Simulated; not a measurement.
# Ti₂O seen along its three axes

Ti₂O in the trigonal space group P3̄m1, with a = 2.953 Å and c = 4.811 Å. This is the relaxed structure, by r²SCAN.

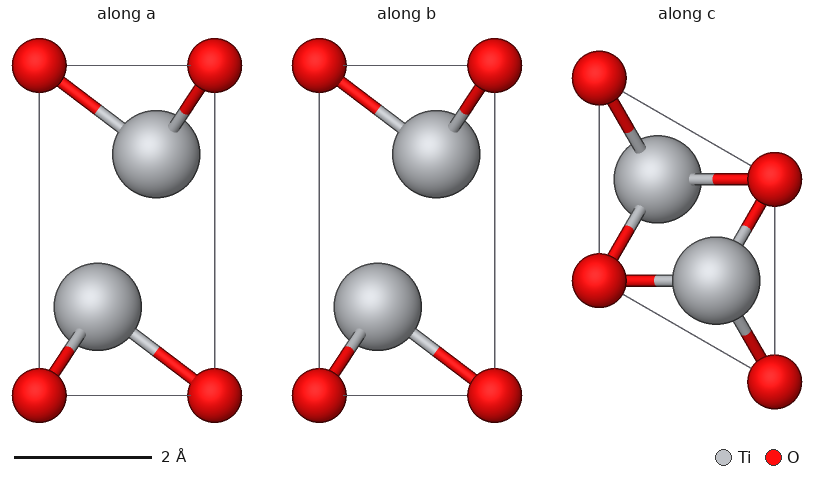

Down c the outline of the cell is a rhombus with angles of 60° and 120°, 2.95 Å on a side. The other two views show the cell's height c = 4.81 Å.

Atoms that lie behind one another merge in such a view: the 10 balls drawn show at 6 places down a, 6 places down b and 6 places down c.

The structure is taken as given: this run doesn't tell whether it is the form that the compound takes at room conditions.

The run (cell relaxation, r2SCAN, Ti2O, 3 atoms, k-mesh 15×15×8, cutoff 500 eV) took 15 s on 4 threads of Arm Neoverse V2, shared host.
